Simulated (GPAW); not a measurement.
# KNiF3: which magnetic order is lowest, part 2 of 2

Aim: find out whether KNiF3 carries moments, and which collinear order costs least.

GPAW 26.7.0; PBE with U = 6 eV on Ni d; plane waves with GPAW's PAW setups, scalar-relativistic.

So far, largest spin moment in the augmentation sphere (μB): step 2 (order 1, typed as ferro +) 1.87.

The database entry behind the starting cell differs from later determinations by our own check (about 0.35 % short), so it need not match the best structure at ambient conditions.

### Step 3. Order 2, typed as antiferro q=(0,1/2,1/2) +-

Reversing part of the moments tests the sign of the couplings between them.

The cell is doubled to 10 atoms to hold this order. Its mesh is chosen so that both cells sample the same points.

Contents of order2.py:

```python
import json
import numpy as np
from ase import Atoms
from ase.parallel import paropen, parprint
from gpaw import GPAW

atoms = Atoms(['K', 'K', 'Ni', 'Ni', 'F', 'F', 'F', 'F', 'F', 'F'],
    cell=[[4.0, 0.0, 0.0],
         [0.0, 8.0, 0.0],
         [0.0, 4.0, 4.0]],
    scaled_positions=[[0.0, 0.0, 0.0],
         [0.0, 0.5, 0.0],
         [0.5, 0.0, 0.5],
         [0.5, 0.5, 0.5],
         [0.5, 0.25, 0.0],
         [0.5, 0.75, 0.0],
         [0.0, 0.0, 0.5],
         [0.0, 0.5, 0.5],
         [0.5, 0.75, 0.5],
         [0.5, 0.25, 0.5]],
    pbc=True,
    magmoms=[0.0, 0.0, 2.0, -2.0, 0.0, 0.0, 0.0, 0.0, 0.0, 0.0])
atoms.calc = GPAW(mode={'name': 'pw', 'ecut': 700},
    xc='PBE',
    kpts={'size': (6, 3, 6), 'gamma': True},
    occupations={'name': 'fermi-dirac', 'width': 0.05},
    convergence={'density': 1e-05, 'energy': 1e-05},
    maxiter=200,
    setups={'Ni': ':d,6.0'},
    symmetry={'tolerance': 1e-4},
    txt='order2.txt')
e = atoms.get_potential_energy(force_consistent=True)
res = {'free_energy': e, 'energy_sigma0': atoms.get_potential_energy(), 'fermi_energy': atoms.calc.get_fermi_level()}
res['moments'] = atoms.get_magnetic_moments().tolist()
res['total'] = atoms.get_magnetic_moment()
parprint('site moments (muB):', np.round(res['moments'], 3))
parprint(f"total moment: {res['total']:.3f} muB")
parprint(f'free energy: {e:.6f} eV')
atoms.calc.write('order2.gpw')
with paropen('results.json', 'w') as f:
    json.dump(res, f)
```

Run with:

```bash
$ OMP_NUM_THREADS=1 mpirun -n 4 gpaw python order2.py > order2.log
```

Numbers of over 12 decimals in the logs are rounded to 6 here.

Output:

```text
site moments (muB): [ 0.    -0.     1.836 -1.836  0.     0.     0.034 -0.034  0.     0.   ]
total moment: 0.000 muB
free energy: -48.380814 eV

--- order2.txt ---
Input parameters:
  mode=PW(ecut=700),
  convergence={'density': 1e-05, 'energy': 1e-05},
  kpts=MonkhorstPack(size=(6, 3, 6), gamma=True),
  maxiter=200,
  occupations=Occupations(name='fermi-dirac', width=0.05),
  setups={'Ni': ':d,6.0'},
  symmetry=Symmetry(tolerance=0.0001),
  xc=XC(name='PBE')

Diagonalizing LCAO Hamiltonian
Converting LCAO to pw mode

                 F

           F    Ni
               F
        F    Ni F
         K
             F

       K

Atoms  # Å, Bohr magnetons
|   | symbol |        x |        y |        z |    initial magnetic moments |
|---|--------|----------|----------|----------|-----------------------------|
| 0 |      K | 0.000000 | 0.000000 | 0.000000 | ( 0.0000,  0.0000,  0.0000) |
| 1 |      K | 0.000000 | 4.000000 | 0.000000 | ( 0.0000,  0.0000,  0.0000) |
| 2 |     Ni | 2.000000 | 2.000000 | 2.000000 | ( 0.0000,  0.0000,  2.0000) |
| 3 |     Ni | 2.000000 | 6.000000 | 2.000000 | ( 0.0000,  0.0000, -2.0000) |
| 4 |      F | 2.000000 | 2.000000 | 0.000000 | ( 0.0000,  0.0000,  0.0000) |
| 5 |      F | 2.000000 | 6.000000 | 0.000000 | ( 0.0000,  0.0000,  0.0000) |
| 6 |      F | 0.000000 | 2.000000 | 2.000000 | ( 0.0000,  0.0000,  0.0000) |
| 7 |      F | 0.000000 | 6.000000 | 2.000000 | ( 0.0000,  0.0000,  0.0000) |
| 8 |      F | 2.000000 | 8.000000 | 2.000000 | ( 0.0000,  0.0000,  0.0000) |
| 9 |      F | 2.000000 | 4.000000 | 2.000000 | ( 0.0000,  0.0000,  0.0000) |

Unit cell  # Å
| periodic |        x |        y |        z |  lengths |    angles |
|----------|----------|----------|----------|----------|-----------|
|      yes | 4.000000 | 0.000000 | 0.000000 | 4.000000 | 45.000000 |
|      yes | 0.000000 | 8.000000 | 0.000000 | 8.000000 | 90.000000 |
|      yes | 0.000000 | 4.000000 | 4.000000 | 5.656854 | 90.000000 |

Number of symmetries: 4

BZ-sampling:
  Number of BZ points: 108
  Number of IBZ points: 40

  Monkhorst-Pack size: [6, 3, 6]
  Monkhorst-Pack shift: [0.083333, 0.0, 0.083333]

Plane wave coefficients: 5460
Cutoff: 700.0 eV

Spin-components: 2 (collinear spins)
Bands:           58
Projectors:      52
Spin-degeneracy: 1
Datatype:        complex128

Parallelization:
  kpt:    4
  domain: 1
  band:   1

Density:
  Valence electrons: 92.0
  Components: 2
  Grid points: [25 49 35]
  Charge: 0.0  # |e|

Potential:
  Grid points: [25 49 35]

[... setups left out ...]
Reference energy: -131784.988043  # eV

eigensolver:
  PPCG
  Converge bands: occupied
  niter=2

density mixing:
  MSR1-Mixer
  Pratt-step length: 0.05
  Maximum mixing coefficient: 0.75
  Old densities: 10
  SVD Regularization: 0.005
  Good broyden scale: 1.0
  Trust region scale: 1.0
  Backstep threshold: 4.0
  History deletion threshold: 6.0
  Fourier metric: weight=20.0, sigma=0.015

occupation numbers:
  Fermi-Dirac:
    width: 0.0500  # eV

poisson solver:
  ecut: 5600.0  # eV

xc functional:
  name: PBE with 2 nearest neighbor stencil

convergence criteria:
- Maximum integral of absolute [dens]ity change: 1e-05 electrons / valence electron
- Maximum [total energy] change in last 3 cyles: 1e-05 eV / valence electron
- Maximum integral of absolute [eigenst]ate change: 4e-08 eV^2 / valence electron
maximum number of iterations: 200

SCF iterations
|iter     |      energy | eigst |  dens |  magmom |
|---------|-------------|-------|-------|---------|
|iter:   1|       0s |  -43.458689 | +0.35 |       |  +0.0000|
|iter:   2|       8s |  -43.600921 | -1.17 | -1.17 |  -0.0000|
|iter:   3|      15s |  -47.264456 | -0.37 | -1.21 |  +0.0007|
|iter:   4|      24s |  -48.163480 | -1.65 | -1.69 |  +0.0004|
|iter:   5|      31s |  -48.365773 | -2.01 | -2.07 |  +0.0002|
|iter:   6|      39s |  -48.379574 | -3.19 | -2.50 |  +0.0001|
|iter:   7|      47s |  -48.380754 | -4.08 | -2.94 |  +0.0000|
|iter:   8|      55s |  -48.380811 | -4.81 | -3.42 |  -0.0000|
|iter:   9|      63s |  -48.380814c| -5.99 | -4.21 |  -0.0000|
|iter:  10|      71s |  -48.380814c| -6.76 | -4.47 |  -0.0000|
|iter:  11|      79s |  -48.380814c| -7.42c| -4.85 |  -0.0000|
|iter:  12|      83s |  -48.380814c| -8.15c| -5.49c|  +0.0000|

Converged in 12 steps
Energy contributions relative to reference atoms: (reference = -131784.988043)

Energy contributions:
  Kinetic:         106.381921
  Coulomb:         -90.725248
  Zero:             -0.446428
  External:          0.000000
  Xc:              -63.591059
  Entropy:          -0.000000
  Spinorbit:         0.000000
  ----------------------------
  Free energy:     -48.380814
  Extrapolated:    -48.380814

dipole moment: (-53.002183, -122.033783, -53.004096)  # |e|*Ang

Total magnetic moment: (0.000000, 0.000000, 0.000000)

Local magnetic moments
|        x |        y |         z |
|----------|----------|-----------|
| 0.000000 | 0.000000 |  0.000000 |  # K    0
| 0.000000 | 0.000000 | -0.000000 |  # K    1
| 0.000000 | 0.000000 |  1.835853 |  # Ni   2
| 0.000000 | 0.000000 | -1.835854 |  # Ni   3
| 0.000000 | 0.000000 |  0.000000 |  # F    4
| 0.000000 | 0.000000 |  0.000000 |  # F    5
| 0.000000 | 0.000000 |  0.034076 |  # F    6
| 0.000000 | 0.000000 | -0.034075 |  # F    7
| 0.000000 | 0.000000 |  0.000000 |  # F    8
| 0.000000 | 0.000000 |  0.000000 |  # F    9

Fermi level: 2.951
Eigenvalues  # (at kpt = [0.000, 0.000, 0.000])
| band index |      eig [eV] | occ [0-1] |      eig [eV] | occ [0-1] |
|------------|---------------|-----------|---------------|-----------|
|          0 |       -60.882 |     1.000 |       -60.882 |     1.000 |
|        ... |               |           |               |           |
|         38 |         0.292 |     1.000 |         0.292 |     1.000 |
|         39 |         0.292 |     1.000 |         0.292 |     1.000 |
|         40 |         0.293 |     1.000 |         0.293 |     1.000 |
|         41 |         0.642 |     1.000 |         0.642 |     1.000 |
|         42 |         0.766 |     1.000 |         0.766 |     1.000 |
|         43 |         0.853 |     1.000 |         0.853 |     1.000 |
|         44 |         0.855 |     1.000 |         0.855 |     1.000 |
|         45 |         0.855 |     1.000 |         0.855 |     1.000 |
|         46 |         7.175 |     0.000 |         7.175 |     0.000 |
|         47 |         7.281 |     0.000 |         7.281 |     0.000 |
|         48 |         7.943 |     0.000 |         7.943 |     0.000 |
|         49 |        10.915 |     0.000 |        10.915 |     0.000 |
|         50 |        10.920 |     0.000 |        10.920 |     0.000 |
|         51 |        11.339 |     0.000 |        11.339 |     0.000 |
|         52 |        12.456 |     0.000 |        12.456 |     0.000 |
|         53 |        13.057 |     0.000 |        13.057 |     0.000 |
|        ... |               |           |               |           |
|         57 |        15.010 |     0.000 |        14.890 |     0.000 |

Gap: 5.592 eV
Transition (v -> c):
  (s=0, k=39, n=45, [0.50, 0.33, 0.50]) -> (s=0, k=0, n=46, [0.00, 0.00, 0.00])
Direct/indirect transitions are different
Direct gap: 6.051 eV
Transition at: (s=0, k=33, n=45, [0.50, 0.00, 0.50])
```

The job ended after 99 s (4 MPI ranks of Intel Xeon Platinum 8559C (Emerald Rapids), shared host; peak memory 1.6 GiB).

Spin moment in the augmentation sphere by atom:

| atom | spin moment in the augmentation sphere (μB) |
| --- | --- |
| K1 | 0.00 |
| K2 | 0.00 |
| Ni3 | 1.84 |
| Ni4 | -1.84 |
| F5 | 0.00 |
| F6 | 0.00 |
| F7 | 0.03 |
| F8 | -0.03 |
| F9 | 0.00 |
| F10 | 0.00 |

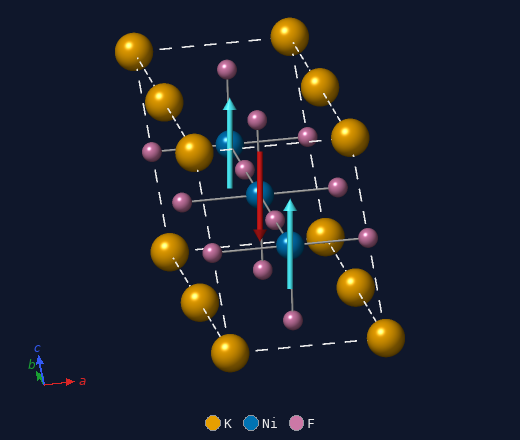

Spin moment in the augmentation sphere as arrows, the longest 1.84 μB. Up and down stand for the sign. Arrows give size and sign along the axis of quantisation, drawn up and down the page. The two directions have two colours. Some periodic images of atoms are drawn too.

This step gave:

```yaml
magnetization: 0 μB
final_state: antiferromagnetic
```

It lies 35.0 meV a seeded atom under the first start, and its largest moment is 1.84 μB against 1.87 μB.

### Step 4. Run 3 (antiferro q=(1/2,1/2,1/2) +-)

An opposed order shows whether the pairs that it reverses prefer unlike signs.

This order needs a doubled cell of 10 atoms. Its mesh is chosen so that both cells sample the same points.

Contents of order3.py:

```python
import json
import numpy as np
from ase import Atoms
from ase.parallel import paropen, parprint
from gpaw import GPAW

atoms = Atoms(['K', 'K', 'Ni', 'Ni', 'F', 'F', 'F', 'F', 'F', 'F'],
    cell=[[8.0, 0.0, 0.0],
         [4.0, 4.0, 0.0],
         [4.0, 0.0, 4.0]],
    scaled_positions=[[0.0, 0.0, 0.0],
         [0.5, 0.0, 0.0],
         [0.75, 0.5, 0.5],
         [0.25, 0.5, 0.5],
         [0.0, 0.5, 0.0],
         [0.5, 0.5, 0.0],
         [0.5, 0.5, 0.5],
         [0.0, 0.5, 0.5],
         [0.0, 0.0, 0.5],
         [0.5, 0.0, 0.5]],
    pbc=True,
    magmoms=[0.0, 0.0, 2.0, -2.0, 0.0, 0.0, 0.0, 0.0, 0.0, 0.0])
atoms.calc = GPAW(mode={'name': 'pw', 'ecut': 700},
    xc='PBE',
    kpts={'size': (3, 6, 6), 'gamma': True},
    occupations={'name': 'fermi-dirac', 'width': 0.05},
    convergence={'density': 1e-05, 'energy': 1e-05},
    maxiter=200,
    setups={'Ni': ':d,6.0'},
    symmetry={'tolerance': 1e-4},
    txt='order3.txt')
e = atoms.get_potential_energy(force_consistent=True)
res = {'free_energy': e, 'energy_sigma0': atoms.get_potential_energy(), 'fermi_energy': atoms.calc.get_fermi_level()}
res['moments'] = atoms.get_magnetic_moments().tolist()
res['total'] = atoms.get_magnetic_moment()
parprint('site moments (muB):', np.round(res['moments'], 3))
parprint(f"total moment: {res['total']:.3f} muB")
parprint(f'free energy: {e:.6f} eV')
atoms.calc.write('order3.gpw')
with paropen('results.json', 'w') as f:
    json.dump(res, f)
```

Run with:

```bash
$ OMP_NUM_THREADS=1 mpirun -n 4 gpaw python order3.py > order3.log
```

Output:

```text
UserWarning: Initial realspace grid (49,35,35) inconsistent with symmetries.
UserWarning: Initial realspace grid (49,35,35) inconsistent with symmetries.
UserWarning: Initial realspace grid (49,35,35) inconsistent with symmetries.
UserWarning: Initial realspace grid (49,35,35) inconsistent with symmetries.
UserWarning: Using symmetrized grid: (49,49,49).

UserWarning: Using symmetrized grid: (49,49,49).

[...]
|         53 |        11.013 |     0.000 |        11.013 |     0.000 |
|        ... |               |           |               |           |
|         57 |        17.203 |     0.000 |        17.203 |     0.000 |

Gap: 6.191 eV
Transition (v -> c):
  (s=0, k=6, n=45, [0.00, 0.50, 0.00]) -> (s=1, k=0, n=46, [0.00, 0.00, 0.00])
Direct/indirect transitions are different
Direct gap: 6.243 eV
Transition at: (s=0->1, k=9, n=45, [0.00, 0.50, 0.50])

[key lines of the parts left out:]
Free energy:     -48.409894
Converged in 11 steps
dipole moment: (-206.742773, -53.004100, -53.004100)  # |e|*Ang
Fermi level: 3.087
```

Elapsed: 1.8 min, on 4 MPI ranks; peak memory 2.4 GiB; 7.1 min of CPU time.

Spin moment in the augmentation sphere by atom:

| atom | spin moment in the augmentation sphere (μB) |
| --- | --- |
| K1 | 0.00 |
| K2 | 0.00 |
| Ni3 | 1.82 |
| Ni4 | -1.82 |
| F5 | 0.00 |
| F6 | 0.00 |
| F7 | 0.00 |
| F8 | 0.00 |
| F9 | 0.00 |
| F10 | 0.00 |

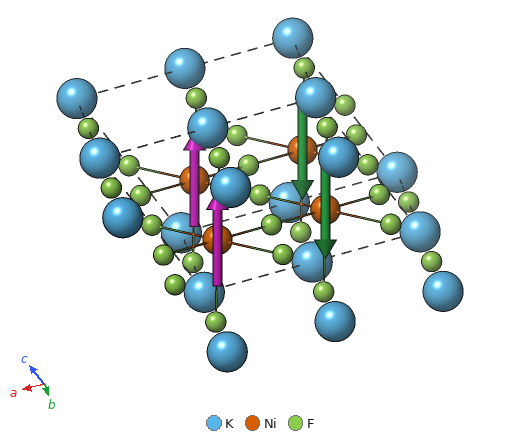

Spin moment in the augmentation sphere as arrows, the longest 1.82 μB. Up and down stand for the sign. Arrows give size and sign along the axis of quantisation, drawn up and down the page. The two directions have two colours. 1×2×1 cells are drawn. Some periodic images of atoms are drawn too.

Numbers from this step:

```
magnetization : 0 μB
final state   : antiferromagnetic
```

It lies 49.5 meV a seeded atom under the first start, and its largest moment is 1.82 μB against 1.87 μB.

### Step 5. Start 4: antiferro q=(0,0,1/2) +-

Another pattern of signs weighs the neighbour shells otherwise.

The cell is doubled to 10 atoms to hold this order. Its mesh is chosen so that both cells sample the same points.

Contents of order4.py:

```python
import json
import numpy as np
from ase import Atoms
from ase.parallel import paropen, parprint
from gpaw import GPAW

atoms = Atoms(['K', 'K', 'Ni', 'Ni', 'F', 'F', 'F', 'F', 'F', 'F'],
    cell=[[4.0, 0.0, 0.0],
         [0.0, 4.0, 0.0],
         [0.0, 0.0, 8.0]],
    scaled_positions=[[0.0, 0.0, 0.0],
         [0.0, 0.0, 0.5],
         [0.5, 0.5, 0.25],
         [0.5, 0.5, 0.75],
         [0.5, 0.5, 0.0],
         [0.5, 0.5, 0.5],
         [0.0, 0.5, 0.25],
         [0.0, 0.5, 0.75],
         [0.5, 0.0, 0.25],
         [0.5, 0.0, 0.75]],
    pbc=True,
    magmoms=[0.0, 0.0, 2.0, -2.0, 0.0, 0.0, 0.0, 0.0, 0.0, 0.0])
atoms.calc = GPAW(mode={'name': 'pw', 'ecut': 700},
    xc='PBE',
    kpts={'size': (6, 6, 3), 'gamma': True},
    occupations={'name': 'fermi-dirac', 'width': 0.05},
    convergence={'density': 1e-05, 'energy': 1e-05},
    maxiter=200,
    setups={'Ni': ':d,6.0'},
    symmetry={'tolerance': 1e-4},
    txt='order4.txt')
e = atoms.get_potential_energy(force_consistent=True)
res = {'free_energy': e, 'energy_sigma0': atoms.get_potential_energy(), 'fermi_energy': atoms.calc.get_fermi_level()}
res['moments'] = atoms.get_magnetic_moments().tolist()
res['total'] = atoms.get_magnetic_moment()
parprint('site moments (muB):', np.round(res['moments'], 3))
parprint(f"total moment: {res['total']:.3f} muB")
parprint(f'free energy: {e:.6f} eV')
atoms.calc.write('order4.gpw')
with paropen('results.json', 'w') as f:
    json.dump(res, f)
```

Run with:

```bash
$ OMP_NUM_THREADS=1 mpirun -n 4 gpaw python order4.py > order4.log
```

Output:

```text
site moments (muB): [-0.     0.     1.85  -1.85  -0.     0.     0.036 -0.036  0.036 -0.036]
total moment: -0.000 muB
free energy: -48.347371 eV

--- order4.txt ---
Input parameters:
  mode=PW(ecut=700),
  convergence={'density': 1e-05, 'energy': 1e-05},
  kpts=MonkhorstPack(size=(6, 6, 3), gamma=True),
  maxiter=200,
  occupations=Occupations(name='fermi-dirac', width=0.05),
  setups={'Ni': ':d,6.0'},
[...]
|         53 |        11.890 |     0.000 |        11.890 |     0.000 |
|        ... |               |           |               |           |
|         57 |        14.957 |     0.000 |        14.957 |     0.000 |

Gap: 5.016 eV
Transition (v -> c):
  (s=0, k=18, n=45, [0.50, 0.50, 0.00]) -> (s=0, k=0, n=46, [0.00, 0.00, 0.00])
Direct/indirect transitions are different
Direct gap: 5.825 eV
Transition at: (s=0->1, k=19, n=45, [0.50, 0.50, 0.33])

[key lines of the parts left out:]
Free energy:     -48.347371
Converged in 12 steps
dipole moment: (-53.002018, -53.002018, -53.004090)  # |e|*Ang
Fermi level: 3.160
```

Wall time 44 s (4 MPI ranks); peak memory 1.2 GiB.

Numbers from this step:

- magnetization: 0 μB
- final state: antiferromagnetic
- largest moment: 1.850 μB

It lies 18.2 meV a seeded atom under the first start, and its largest moment is 1.85 μB against 1.87 μB.

### Step 6. Order 5, typed as no spin polarisation

This run holds no moments, which gives a state to set the others against.

Contents of nospin.py:

```python
import json
import numpy as np
from ase import Atoms
from ase.parallel import paropen, parprint
from gpaw import GPAW

atoms = Atoms(['K', 'Ni', 'F', 'F', 'F'],
    cell=[[4.0, 0.0, 0.0],
         [0.0, 4.0, 0.0],
         [0.0, 0.0, 4.0]],
    scaled_positions=[[0.0, 0.0, 0.0],
         [0.5, 0.5, 0.5],
         [0.5, 0.5, 0.0],
         [0.0, 0.5, 0.5],
         [0.5, 0.0, 0.5]],
    pbc=True)
atoms.calc = GPAW(mode={'name': 'pw', 'ecut': 700},
    xc='PBE',
    kpts={'size': (6, 6, 6), 'gamma': True},
    occupations={'name': 'fermi-dirac', 'width': 0.05},
    convergence={'density': 1e-05, 'energy': 1e-05},
    maxiter=200,
    setups={'Ni': ':d,6.0'},
    symmetry={'tolerance': 1e-4},
    txt='nospin.txt')
e = atoms.get_potential_energy(force_consistent=True)
res = {'free_energy': e, 'energy_sigma0': atoms.get_potential_energy(), 'fermi_energy': atoms.calc.get_fermi_level()}
parprint(f'free energy: {e:.6f} eV')
atoms.calc.write('nospin.gpw')
with paropen('results.json', 'w') as f:
    json.dump(res, f)
```

Run with:

```bash
$ OMP_NUM_THREADS=1 mpirun -n 4 gpaw python nospin.py > nospin.log
```

Output:

```text
free energy: -21.151785 eV

--- nospin.txt ---
Input parameters:
  mode=PW(ecut=700),
  convergence={'density': 1e-05, 'energy': 1e-05},
  kpts=MonkhorstPack(size=(6, 6, 6), gamma=True),
  maxiter=200,
  occupations=Occupations(name='fermi-dirac', width=0.05),
  setups={'Ni': ':d,6.0'},
  symmetry=Symmetry(tolerance=0.0001),
  xc=XC(name='PBE')

Diagonalizing LCAO Hamiltonian
Converting LCAO to pw mode
   .---------.
[...]
|          0 |       -58.439 |     2.000 |
|        ... |               |           |
|         16 |         0.018 |     2.000 |
|         17 |         0.018 |     2.000 |
|         18 |         0.018 |     2.000 |
|         19 |         0.491 |     2.000 |
[...]
|         25 |        13.186 |     0.000 |
|         26 |        13.186 |     0.000 |
|         27 |        13.186 |     0.000 |
|         28 |        13.334 |     0.000 |

No gap
No difference between direct/indirect transitions

[key lines of the parts left out:]
Free energy:     -21.151785
Converged in 10 steps
dipole moment: (-26.517099, -26.517099, -26.517099)  # |e|*Ang
Fermi level: 4.095
```

Run time: 7.5 s. Hardware: 4 MPI ranks; peak memory 0.79 GiB; 29 s of CPU time.

Read from the output:

- final state: non-magnetic (no spin polarisation)

It lies 3004 meV a seeded atom over the first start.

### Step 7. Ranking

These are free energies at a smearing of 0.05 eV, so its entropy term is in the differences. They are divided by the number of seeded atoms, so that cells of unlike size compare. Wavevectors q in the names are fractions of the reciprocal vectors of the first run's cell.

Orders:

| start | final state | typed order kept | energy over the lowest (meV a seeded atom) | largest site moment (μB) | net moment (μB a primitive cell) | mesh matched | CPU time (s) |
| --- | --- | --- | --- | --- | --- | --- | --- |
| ferro + | ferromagnetic | yes | 49.51 | 1.865 | 2 | yes | 50.93 |
| antiferro q=(0,1/2,1/2) +- | antiferromagnetic | yes | 14.54 | 1.836 | 0 | yes | 396.2 |
| antiferro q=(1/2,1/2,1/2) +- | antiferromagnetic | yes | 0 | 1.822 | 0 | yes | 424.7 |
| antiferro q=(0,0,1/2) +- | antiferromagnetic | yes | 31.26 | 1.85 | 0 | yes | 176.1 |
| no spin polarisation | non-magnetic | - | 3053 | 0 | 0 | yes | 29.04 |

### Step 8. What came out

| Property | Result |
| --- | --- |
| lowest state found | antiferromagnetic (typed antiferro q=(1/2,1/2,1/2) +-) |
| largest site moment | 1.82 μB |
| next state | antiferromagnetic, 14.5 meV a seeded atom higher |
| run without spin seeds, over the lowest | 3053 meV a seeded atom |

What this shows: The lowest state found is antiferromagnetic, reached from the start antiferro q=(1/2,1/2,1/2) +-, with moments up to 1.82 μB. The next state costs 15 meV a seeded atom. Under a U a spinless open shell is left with part-filled orbitals, which the U penalises, so its energy is no clean measure of what the moments gain. Only 5 starts are shown; other collinear patterns, canted and longer-period orders are not.

[Logs and program files are shortened in this print: banners, set-up blocks, solver, clock and traceback lines can be left out without a mark of their own.]

[Logs are printed without paths, hosts, clocks, repeated set-up lines and the standing remarks that a program may print on its own settings, such as how far it seeks lower states.]

[Hosts, paths, dates, database ids (printed as entryN), source tags and the programs' standing remarks are cut or masked in the printed files.]

[Where a cell is said to come from a database of computed structures, the database is the Materials Project.]
